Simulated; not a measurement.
**Band extrema and thermoelectric coefficients of Al2O3**

Wanted: the gap, valleys, effective masses and constant-relaxation-time transport of Al2O3.

Method: DFT PBEsol, scalar-relativistic, plane waves, PAW; PAW set soft_1.

## 1. The starting structure

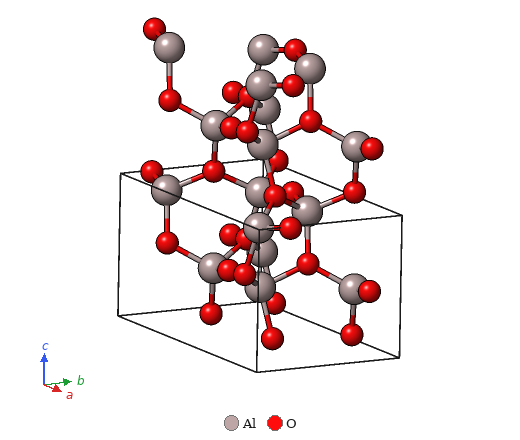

Start, viewed slightly off an axis; aluminium light grey, oxygen red. 1×1×2 cells are drawn. This picture shows the conventional cell, with its axes. Some periodic images of atoms are drawn too.

## 2. A first look on a coarse mesh

A cheap first run: it tells metal from semiconductor and sets the mesh and the occupations of what follows.

The input, input.yaml:

```yaml
crystal:
  lattice:
    - [4.83555843, -2.75216853, 0.0]
    - [4.83555843, 2.75216853, 0.0]
    - [0.0, 0.0, 4.92453293]
  atoms:
    - { symbol: Al, position: [0.99232898, 0.67136322, 0.93177223] }
    - { symbol: Al, position: [0.32863678, 0.00767102, 0.93177223] }
    - { symbol: Al, position: [0.67136322, 0.99232898, 0.43177223] }
    - { symbol: Al, position: [0.00767102, 0.32863678, 0.43177223] }
    - { symbol: O, position: [0.78089821, 0.21910179, 0.4891512] }
    - { symbol: O, position: [0.89893713, 0.65883601, 0.58752217] }
    - { symbol: O, position: [0.34116399, 0.10106287, 0.58752217] }
    - { symbol: O, position: [0.65883601, 0.89893713, 0.08752217] }
    - { symbol: O, position: [0.10106287, 0.34116399, 0.08752217] }
    - { symbol: O, position: [0.21910179, 0.78089821, 0.9891512] }
kpoints:
  mp_grid: { grid: [4, 4, 4] }
hamiltonian:
  xc: pbesol
  pseudopotentials: { kind: paw, paw: { folder: soft_1 }, xc_functional: pbe }
scf:
  occupations: { method: gaussian, width: 0.1 }
output:
  forces: true
  stress: true
  eigenvalues: true
basis:
  ecutwfc: 600.0
```

Started as:

```bash
$ dft run input.yaml --threads 8 --pin off --max-ram 16384MiB --backend cpu --events-out ev --progress --plain --runs-dir out
```

Numbers of over 12 decimals in the logs are rounded to 6 here.

Log:

```text
Engine: dft, aarch64-unknown-linux-gnu
Pseudopotentials: kind: paw
Pseudopotential: Al, paw, valence charge 3, recommended cutoff 420 eV (normal), soft_1/Al.paw
Pseudopotential: O, paw, valence charge 6, recommended cutoff 420 eV (normal), soft_1/O.paw
Functional definition: PBEsol
  exchange = pbesol_x
  correlation = pbesol_c
Crystal: 10 atoms, lattice volume = 131.074 Å³
Basis set: ecut = 600 eV, 4375 PW (Γ), exchange–correlation on 90×90×80 points (8 copies of the dense FFT grid, shifted against one another)
Bands: 34, of which v1, the nominal top of the filled ones, is band 24 counted from 1 (23 counted from 0)
Symmetry: 4 space group operations
Space group: Cmc21 (ITA 36), of the structure as read, at distance tolerance 5.1e-5 Å
k-points: 21 of 64 (time reversal used)
Non-local potential: Al, projectors of the file, l = 0: 2, l = 1: 2, l = 2: 1
Non-local potential: O, projectors of the file, l = 0: 2, l = 1: 2, l = 2: 1
PAW form: soft (Blöchl's): semilocal exchange-correlation on the pseudo side does not see the compensation charge
PAW frozen core: Al, regenerated for the run's functional, and the local potential with it (the file was generated under x = pbe(κ = 0.804, μ = 0.219515), c = pbe(β = 0.066725))
PAW frozen core: O, regenerated for the run's functional, and the local potential with it (the file was generated under x = pbe(κ = 0.804, μ = 0.219515), c = pbe(β = 0.066725))
PAW one-centre angular grid: Al, 110 points (default); XC on 64 Gauss nodes
PAW one-centre angular grid: O, 110 points (default); XC on 64 Gauss nodes
Initial density: superposition of atomic densities (chi_scale 0.1, normalization cell, long waves kept (reshape's long-wave potential 0.01 eV rms))
Initial wavefunctions: pseudopotential atomic-orbital guess
Functional: x = pbesol(κ = 0.804, μ = 0.123457), c = pbesol(β = 0.046)
SCF iter   1: F=—  HF=-5482.872395 eV  |F-HF|=—  |Δ(HF+E_count)|=         —  Δρ=1.17e-1  dr2=1.87e1  ethr=3.10e-3  ⟨swp⟩=6.6  Hψ=3466  notcnv=0  defer=9
preconditioner: auto → Resta (q_TF=auto, 2.308 Å⁻¹)  ε∞=2.8  [insulator: Δε(μ)=5.963 eV  Ē_g=16.698 eV  σ=0.100 eV  W_gap=1.00  n_scr=26 (ndim 8)  ℏωp=22.5 eV  f_vac=0.032  D(μ)=0.00/eV (n_scr^D=0)  ε∞_Penn≈2.8]
SCF iter   2: F=—  HF=-5477.807406 eV  |F-HF|=—  |Δ(HF+E_count)|=    5.06e0  Δρ=4.56e-2  dr2=1.17e0  ethr=3.10e-3  ⟨swp⟩=3.5  Hψ=1839  notcnv=0  defer=52
SCF iter   3: F=—  HF=-5477.586628 eV  |F-HF|=—  |Δ(HF+E_count)|=   2.21e-1  Δρ=2.06e-2  dr2=3.86e-1  ethr=2.44e-3  ⟨swp⟩=2.0  Hψ=1008  notcnv=0  defer=41
automatic band count: iteration 3 solves 33 bands in place of 34: the levels show a gap, and the empty bands left out lie too high to hold charge; the band table lists the bands solved (type scf.n_extra_bands for more)
SCF iter   4: F=—  HF=-5477.562639 eV  |F-HF|=—  |Δ(HF+E_count)|=   2.40e-2  Δρ=6.51e-3  dr2=4.19e-2  ethr=8.05e-4  ⟨swp⟩=2.5  Hψ=1081  notcnv=0  defer=20
automatic band count: iteration 4 solves 32 bands in place of 33: the levels show a gap, and the empty bands left out lie too high to hold charge; the band table lists the bands solved (type scf.n_extra_bands for more)
SCF iter   5: F=—  HF=-5477.556311 eV  |F-HF|=—  |Δ(HF+E_count)|=   6.33e-3  Δρ=1.47e-3  dr2=2.38e-3  ethr=8.73e-5  ⟨swp⟩=3.0  Hψ=1379  notcnv=0  defer=29
SCF iter   6: F=—  HF=-5477.561034 eV  |F-HF|=—  |Δ(HF+E_count)|=   4.72e-3  Δρ=2.96e-4  dr2=1.56e-4  ethr=4.95e-6  ⟨swp⟩=2.0  Hψ=1059  notcnv=0  defer=11
automatic band count: iteration 6 solves 31 bands in place of 32: the levels show a gap, and the empty bands left out lie too high to hold charge; the band table lists the bands solved (type scf.n_extra_bands for more)
SCF iter   7: F=—  HF=-5477.561302 eV  |F-HF|=—  |Δ(HF+E_count)|=   2.68e-4  Δρ=5.64e-5  dr2=8.66e-6  ethr=3.24e-7  ⟨swp⟩=2.0  Hψ=1009  notcnv=0  defer=11
SCF iter   8: F=—  HF=-5477.561193 eV  |F-HF|=—  |Δ(HF+E_count)|=   1.08e-4  Δρ=1.31e-5  dr2=2.52e-7  ethr=1.80e-8  ⟨swp⟩=2.0  Hψ=1123  notcnv=0  defer=13
SCF iter   9: F=-5477.561194 eV  HF=-5477.561194 eV  |F-HF|=1.18e-8  |Δ(HF+E_count)|=   4.93e-7  Δρ=2.76e-6  dr2=8.49e-9  ethr=2.08e-10  ⟨swp⟩=10.2  Hψ=3249  notcnv=0
SCF 1 converged in 9 iterations: F = -5477.561194 eV  dr2 = 8.49e-9
  greatest PAW one-centre occupation: 0.858 electrons in one spin orbital (limit 2), on the O atom at site 9 (counted from 0), in its partial waves of l = 0
SCF converged after 9 iterations
Free energy (F): -5477.561194 eV
Harris-Foulkes:  -5477.561194 eV  (|F-HF|=1.18e-8)
Internal energy: -5477.561194 eV  (E = F + TS)
E sigma→0 (E₀):  -5477.561194 eV
Fermi energy:    4.699852 eV
--- Per-component energies (eV) ---
  E_band       = -181.741402
  E_kinetic    = 1124.112328
  E_local      = -2931.757775  (includes V_loc(G=0)·N_el)
  E_nonlocal   = 358.646375
  E_hartree    = 1107.559672
  E_xc         = -578.482657
  E_vxc        = -667.396188  (∫ρ·V_xc dr)
  E_paw        = -2774.618646  (= ΣΔE_a)
  E_vpaw       = -280.467497  (= ΣTr[D̂ρ^β])
  E_aug_tail   = 0.001202  (compensation charges beyond the density's cutoff)
  E_ewald      = -1783.309977
  E_core_change = 0.288284  (= ΣΔE_core)
  E_smearing   = -0.000000  (= −TS)
  E_closure    = -0.000000  (closes the sum)
  Σ components = -5477.561194   (vs F -5477.561194, Δ=0.00e0)
--- Forces (eV/Å), atoms counted from 1 ---
  atom   1  Al     0.06962562    -0.00599719    -0.02017375
  atom   2  Al    -0.06962562    -0.00599719    -0.02017375
  atom   3  Al     0.06962562     0.00599719    -0.02017375
  atom   4  Al    -0.06962562     0.00599719    -0.02017375
  atom   5  O      0.00000000     0.06601621     0.07306496
  atom   6  O     -0.01684222     0.00567318    -0.01635678
  atom   7  O      0.01684222     0.00567318    -0.01635678
  atom   8  O     -0.01684222    -0.00567318    -0.01635678
  atom   9  O      0.01684222    -0.00567318    -0.01635678
  atom  10  O      0.00000000    -0.06601621     0.07306496
  max |Σ_I F_I| component: 7.80e-6 eV/Å
--- Stress (GPa, compression-positive) ---
        1.973295       0.000000       0.000000
        0.000000       1.821639       0.000000
        0.000000       0.000000       1.834189
  P = ⅓ Tr σ = 1.8764 GPa (18.764 kbar)
--- Band table (eV; the first three rows and the last of 21) ---
  k-point 0: bands = [... 20 lower, 1.7142, 2.1004, 2.5413, 2.5804, 6.8193, 11.0958, 11.2906, 11.6015, ... 3 higher]
  k-point 1: bands = [... 20 lower, 1.9233, 2.0917, 2.5020, 2.5165, 7.6261, 10.7747, 11.0240, 11.2843, ... 3 higher]
  k-point 2: bands = [... 20 lower, 2.1335, 2.1335, 2.4356, 2.4356, 9.2452, 9.2452, 10.6364, 10.6364, ... 3 higher]
  k-point 20: bands = [... 20 lower, 1.8399, 1.8399, 2.3483, 2.3483, 10.1846, 10.1846, 10.5932, 10.5932, ... 3 higher]
```

Wall time 1.6 s (8 threads of Arm Neoverse V2, shared host); peak memory 0.61 GiB; 11 s of CPU time.

In the SCF lines HF is the Harris–Foulkes energy and dr2 the Hartree energy of the density residual, in eV; the loop may stop once dr2 is under the threshold and the program's other checks hold. Hψ counts applications of the Hamiltonian.

A gap read on the k-mesh alone can miss the band edges.

Numbers from this step:

- free energy: -5477.5612 eV
- pressure: 1.876 GPa
- energy per atom: -547.7561 eV
- volume per atom: 13.11 Å³/atom
- VBM k: 0, 0, 0
- CBM k: 0, 0, 0
- gap on the ground-state mesh: 4.239 eV
- direct gap on the ground-state mesh: 4.239 eV

Force by atom:

```
atom  x (eV/Å)  y (eV/Å)  z (eV/Å)    size
 Al1    0.0696   -0.0060   -0.0202  0.0727
 Al2   -0.0696   -0.0060   -0.0202  0.0727
 Al3    0.0696    0.0060   -0.0202  0.0727
 Al4   -0.0696    0.0060   -0.0202  0.0727
  O5    0.0000    0.0660    0.0731  0.0985
  O6   -0.0168    0.0057   -0.0164  0.0242
  O7    0.0168    0.0057   -0.0164  0.0242
  O8   -0.0168   -0.0057   -0.0164  0.0242
  O9    0.0168   -0.0057   -0.0164  0.0242
 O10    0.0000   -0.0660    0.0731  0.0985
```

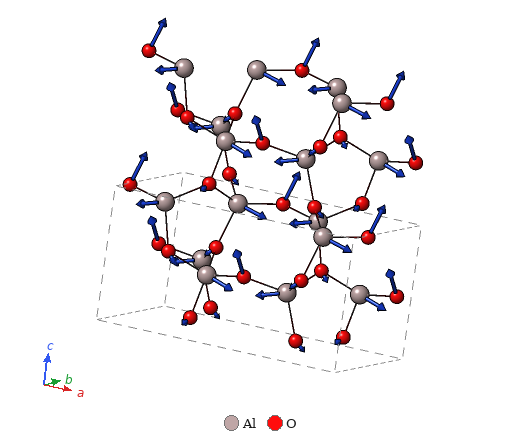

Force as arrows, the longest 0.0985 eV/Å. 1×1×2 conventional cells are drawn. Some periodic images of atoms are drawn too.

The cell starts compressed (1.9 GPa), and the mesh shows a gap of 4.24 eV.

## 3. Relaxation

Band edges move by tens of meV for each per cent of volume, so cell and ions are relaxed before anything is read from the bands.

input.yaml: that of step 2 with these lines changed.

```diff
@@ -22,3 +22,3 @@
 scf:
-  occupations: { method: gaussian, width: 0.1 }
+  occupations: { method: gaussian, width: 0.02 }
 output:
@@ -27,3 +27,12 @@
   eigenvalues: true
+  write_density: true
+  write_potential: true
+  elf: true
+  volumetric_format: npy
 basis:
   ecutwfc: 600.0
+relax:
+  adjacent_minimum: "off"
+  f_tol: 0.005
+  max_steps: 80
+  cell: { stress_tol: 0.05 }
```

Log:

```text
[...]
Crystal: 10 atoms, lattice volume = 131.074 Å³
Basis set: ecut = 600 eV, 4375 PW (Γ), exchange–correlation on 90×90×80 points (8 copies of the dense FFT grid, shifted against one another)
Bands: 34, of which v1, the nominal top of the filled ones, is band 24 counted from 1 (23 counted from 0)
Symmetry: 4 space group operations
[...]
k-points: 21 of 64 (time reversal used)
[...]
SCF iter   1: F=—  HF=-5482.872413 eV  |F-HF|=—  |Δ(HF+E_count)|=         —  Δρ=1.17e-1  dr2=1.87e1  ethr=3.10e-3  ⟨swp⟩=6.3  Hψ=3406  notcnv=0  defer=7
[...]
SCF iter   9: F=-5477.561194 eV  HF=-5477.561194 eV  |F-HF|=1.21e-8  |Δ(HF+E_count)|=   5.00e-7  Δρ=2.63e-6  dr2=7.92e-9  ethr=2.08e-10  ⟨swp⟩=16.6  Hψ=5588  notcnv=0
SCF 1 converged in 9 iterations: F = -5477.561194 eV  dr2 = 7.92e-9
[...]
relax step   1: F+E_penalty+E_count = -5477.56119376 eV  Δ(F+E_penalty+E_count) = +0.000e0 eV  max|allowed force component| = 7.306e-2 eV/Å  Δτ_max = 0.0000 Å  P = +1.876 GPa  Ω = 131.074 Å³  (9 SCF iters, dr2 threshold 1.00e-7 eV, accepted)
Crystal: 10 atoms, lattice volume = 131.785 Å³
Basis set: ecut = 600 eV, 4399 PW (Γ), exchange–correlation on 90×90×80 points (8 copies of the dense FFT grid, shifted against one another)
[...]
iter 1 solved again at ethr=3.35e-6 eV; its pass at ethr=3.10e-3 eV (dr2=1.61e-3 eV) is discarded
[...]
SCF iter   5: F=-5477.567964 eV  HF=-5477.567964 eV  |F-HF|=4.08e-7  |Δ(HF+E_count)|=   6.83e-7  Δρ=2.31e-5  dr2=7.65e-7  ethr=2.08e-9  ⟨swp⟩=12.0  Hψ=5548  notcnv=0
SCF 2 converged in 5 iterations: F = -5477.567964 eV  dr2 = 7.65e-7
relax step   2: F+E_penalty+E_count = -5477.56796410 eV  Δ(F+E_penalty+E_count) = -6.770e-3 eV  max|allowed force component| = 4.906e-2 eV/Å  Δτ_max = 0.0021 Å  P = +1.057 GPa  Ω = 131.785 Å³  energy of the carried Pulay correction = -4.415e-5 eV  (5 SCF iters, dr2 threshold 1.00e-6 eV, accepted)
Crystal: 10 atoms, lattice volume = 132.720 Å³
Basis set: ecut = 600 eV, 4419 PW (Γ), exchange–correlation on 90×90×80 points (8 copies of the dense FFT grid, shifted against one another)
[...]
SCF iter   6: F=-5477.571322 eV  HF=-5477.571322 eV  |F-HF|=1.74e-7  |Δ(HF+E_count)|=   8.80e-7  Δρ=1.24e-5  dr2=2.39e-7  ethr=2.08e-9  ⟨swp⟩=10.4  Hψ=4994  notcnv=0
SCF 3 converged in 6 iterations: F = -5477.571322 eV  dr2 = 2.39e-7
relax step   3: F+E_penalty+E_count = -5477.57132206 eV  Δ(F+E_penalty+E_count) = -3.358e-3 eV  max|allowed force component| = 1.816e-2 eV/Å  Δτ_max = 0.0028 Å  P = +0.012 GPa  Ω = 132.720 Å³  energy of the carried Pulay correction = -1.018e-4 eV  (6 SCF iters, dr2 threshold 1.00e-6 eV, accepted)
[...]
relax step   4: F+E_penalty+E_count = -5477.57142020 eV  Δ(F+E_penalty+E_count) = -9.813e-5 eV  max|allowed force component| = 1.084e-2 eV/Å  Δτ_max = 0.0057 Å  P = -0.006 GPa  Ω = 132.636 Å³  energy of the carried Pulay correction = -9.671e-5 eV  (6 SCF iters, dr2 threshold 2.06e-8 eV, accepted)
[...]
relax step   5: F+E_penalty+E_count = -5477.57148061 eV  Δ(F+E_penalty+E_count) = -6.041e-5 eV  max|allowed force component| = 7.375e-3 eV/Å  Δτ_max = 0.0025 Å  P = -0.006 GPa  Ω = 132.609 Å³  energy of the carried Pulay correction = -9.504e-5 eV  (6 SCF iters, dr2 threshold 7.35e-9 eV, accepted)
[...]
relax step   6: F+E_penalty+E_count = -5477.57152337 eV  Δ(F+E_penalty+E_count) = -4.276e-5 eV  max|allowed force component| = 1.801e-3 eV/Å  Δτ_max = 0.0046 Å  P = -0.001 GPa  Ω = 132.618 Å³  energy of the carried Pulay correction = -9.557e-5 eV  (7 SCF iters, dr2 threshold 3.40e-9 eV, accepted)
[...]
SCF iter   1: F=—  HF=-5477.571702 eV  |F-HF|=—  |Δ(HF+E_count)|=         —  Δρ=3.09e-5  dr2=2.71e-8  ethr=3.37e-7  ⟨swp⟩=3.1  Hψ=5724  notcnv=0
eigensolver tolerance schedule: the retry pair's looser diagonalisation over-reported the residual by 5951.36 of it (diagonalisation noise at 1.83 of the residual, at the tolerance the schedule requests for it); recorded, not acted on — ethr = c·dr2/N_el stays at c = 1.0e-1
[...]
SCF iter   2: F=—  HF=-5477.571613 eV  |F-HF|=—  |Δ(HF+E_count)|=   8.99e-5  Δρ=1.55e-5  dr2=6.66e-9  ethr=5.66e-11  ⟨swp⟩=2.7  Hψ=1307  notcnv=0
[...]
SCF iter   4: F=-5477.571625 eV  HF=-5477.571625 eV  |F-HF|=1.82e-11  |Δ(HF+E_count)|=   1.51e-8  Δρ=2.32e-7  dr2=2.89e-11  ethr=1.00e-12  ⟨swp⟩=7.1  Hψ=3265  notcnv=0
SCF 7 converged in 4 iterations: F = -5477.571625 eV  dr2 = 2.89e-11
relax step   7: F+E_penalty+E_count = -5477.57162501 eV  Δ(F+E_penalty+E_count) = -1.016e-4 eV  max|allowed force component| = 1.794e-3 eV/Å  Δτ_max = 0.0000 Å  P = -0.000 GPa  Ω = 132.618 Å³  stress off target by 1.30e-2 GPa  SCF on the basis re-selected at this cell (its energy is not comparable with the rows above)  (4 SCF iters)
basis re-selected at this cell: Δ(F+E_penalty+E_count) = -1.016e-4 eV, ΔP = +0.000 GPa vs the last step (what re-selecting the basis moved, of the pressure what is left beyond the Pulay correction that the steps carried, after the strain that the cell walked since its last selection, with what the two solves' SCF thresholds leave and, on support functions, any second-order correction that the steps lacked; it is no m [...]
SCF converged after 4 iterations
Free energy (F): -5477.571625 eV
[...]
Internal energy: -5477.571625 eV  (E = F + TS)
E sigma→0 (E₀):  -5477.571625 eV
Fermi energy:    4.570027 eV
[...]
--- Forces (eV/Å), atoms counted from 1 ---
  atom   1  Al     0.00179423     0.00046839    -0.00051121
  atom   2  Al    -0.00179423     0.00046839    -0.00051121
  atom   3  Al     0.00179423    -0.00046839    -0.00051121
  atom   4  Al    -0.00179423    -0.00046839    -0.00051121
  atom   5  O     -0.00000000     0.00013043    -0.00078649
  atom   6  O      0.00035921    -0.00042292     0.00090434
  atom   7  O     -0.00035921    -0.00042292     0.00090434
  atom   8  O      0.00035921     0.00042292     0.00090434
  atom   9  O     -0.00035921     0.00042292     0.00090434
  atom  10  O      0.00000000    -0.00013043    -0.00078649
  max |Σ_I F_I| component: 4.44e-7 eV/Å
--- Stress (GPa, compression-positive) ---
       -0.006518       0.000000      -0.000000
        0.000000       0.012956       0.000000
       -0.000000       0.000000      -0.007073
  P = ⅓ Tr σ = -0.0002 GPa (-0.002 kbar)
--- Band table (eV; the first three rows and the last of 21) ---
  k-point 0: bands = [... 20 lower, 1.6143, 2.0092, 2.4306, 2.4828, 6.6572, 10.9485, 11.1225, 11.4450, ... 6 higher]
  k-point 1: bands = [... 20 lower, 1.8243, 1.9979, 2.3962, 2.4202, 7.4617, 10.5912, 10.8644, 11.1126, ... 6 higher]
  k-point 2: bands = [... 20 lower, 2.0346, 2.0346, 2.3381, 2.3381, 9.0725, 9.0725, 10.4780, 10.4780, ... 6 higher]
  k-point 20: bands = [... 20 lower, 1.7404, 1.7404, 2.2425, 2.2425, 10.0273, 10.0273, 10.4569, 10.4569, ... 6 higher]
--- Relaxed structure (6 steps of the walk, 6 accepted, 1 SCFs on fresh bases) ---
  F+E_penalty+E_count = -5477.57162501 eV   max|allowed force component| = 1.794e-3 eV/Å   (the final SCF, on the basis selected at the relaxed cell)
  cell:  # Å, volume = 132.6178 Å³
    - [4.854084, -2.764853, 0.0]
    - [4.854084, 2.764853, 0.0]
    - [0.0, 0.0, 4.940744]
  atoms:
    - { symbol: Al, position: [0.992654, 0.671739, 0.931194] }
    - { symbol: Al, position: [0.328261, 0.00734586, 0.931194] }
    - { symbol: Al, position: [0.671739, 0.992654, 0.431194] }
    - { symbol: Al, position: [0.00734586, 0.328261, 0.431194] }
    - { symbol: O, position: [0.781149, 0.218851, 0.491360] }
    - { symbol: O, position: [0.898445, 0.658823, 0.586996] }
    - { symbol: O, position: [0.341177, 0.101555, 0.586996] }
    - { symbol: O, position: [0.658823, 0.898445, 0.086996] }
    - { symbol: O, position: [0.101555, 0.341177, 0.086996] }
    - { symbol: O, position: [0.218851, 0.781149, 0.991360] }
```

It took 12 s on 8 threads; peak memory 0.69 GiB; 88 s of CPU time.

Relaxation path:

```csv
step,energy less that of the first step (eV),largest force component (eV/Å),pressure (GPa),volume (Å³)
1,0.0000,0.0731,1.88,131.07
2,-0.0068,0.0491,1.06,131.78
3,-0.0101,0.0182,0.01,132.72
4,-0.0102,0.0108,-0.01,132.64
5,-0.0103,0.0074,-0.01,132.61
6,-0.0103,0.0018,0.00,132.62
7*,-0.0104,0.0018,0.00,132.62
```

Relaxation steps marked * repeat the geometry before them on a plane-wave basis chosen anew for their cell, so energy and pressure can jump there.

Forces are held to the 4 operations that the run works with; a distortion that breaks them can't arise in this run.

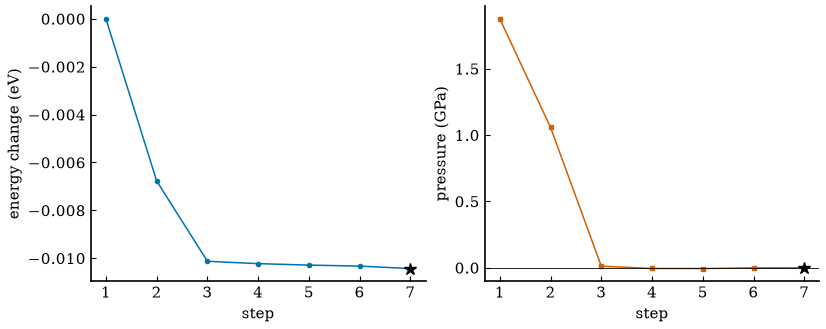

Energy and pressure along the relaxation. Stars mark steps on a basis chosen anew.

```csv
"conventional cell, symmetrised",before,after,change
a (Å),9.671,9.708,+0.4 %
b (Å),5.504,5.530,+0.5 %
c (Å),4.925,4.941,+0.3 %
volume (Å³/atom),13.11,13.26,+1.2 %
```

The atoms that moved most (Å, as changes of fractional coordinates times the final cell):

| atom | dx | dy | dz | length |
| --- | --- | --- | --- | --- |
| O10 | 0.000 | 0.001 | 0.011 | 0.011 |
| O5 | 0.000 | -0.001 | 0.011 | 0.011 |

Numbers from this step:

| Quantity | Value |
| --- | --- |
| free energy | -5477.5716 eV |
| pressure | -2.12e-4 GPa |
| energy per atom | -547.7572 eV |
| volume per atom | 13.26 Å³/atom |
| gap on the ground-state mesh | 4.174 eV |
| direct gap on the ground-state mesh | 4.174 eV |

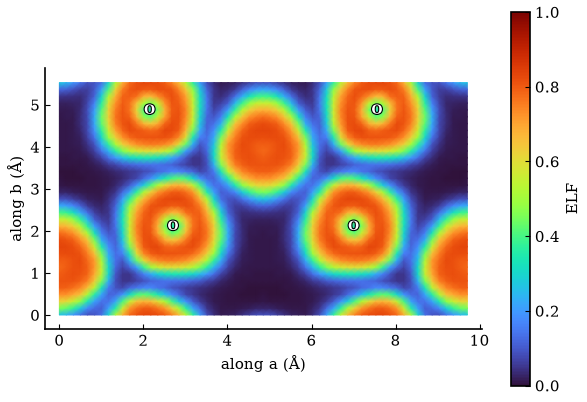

ELF in the ab plane of the conventional cell at fractional z = 0.087, with atoms of O within 0.2 Å of it. It is the smooth field of the valence electrons, not physical close to the nuclei.

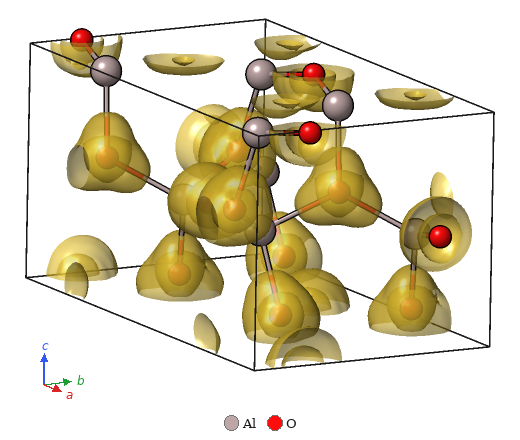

Surface of ELF = 0.78.

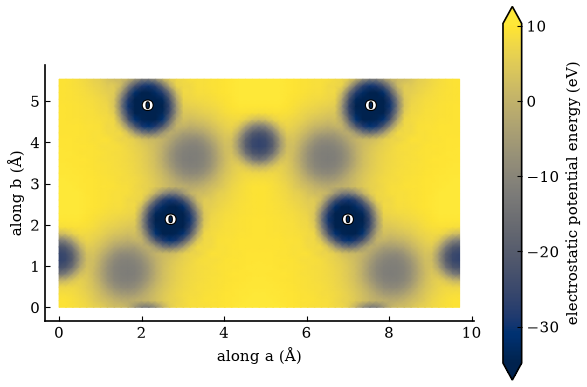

Electrostatic potential energy in the ab plane of the conventional cell at fractional z = 0.087, with atoms of O within 0.2 Å of it. With pseudopotentials it is smooth inside the atoms' cores, unlike the true potential.

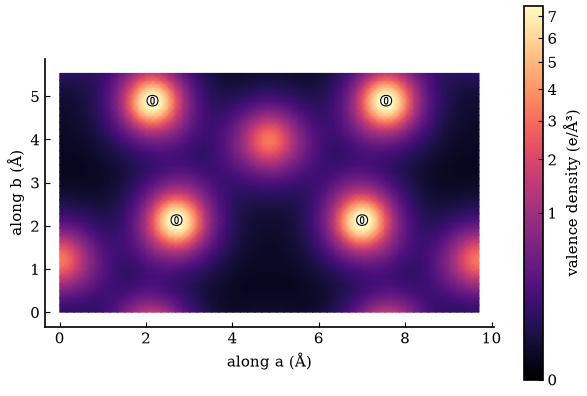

Valence density in the ab plane of the conventional cell at fractional z = 0.087, with atoms of O within 0.2 Å of it. It is the smooth field of the valence electrons, not physical close to the nuclei. The colour scale is stretched toward low values.

(Part 1 of 4 ends here.)

[Launcher and loader lines and one remark on files are left out of these logs.]

[Logs are printed without paths, hosts, clocks, repeated set-up lines and the standing remarks that a program may print on its own settings, such as how far it seeks lower states.]

[Hosts, paths, dates, database ids (printed as entryN), source tags and the programs' standing remarks are cut or masked in the printed files.]
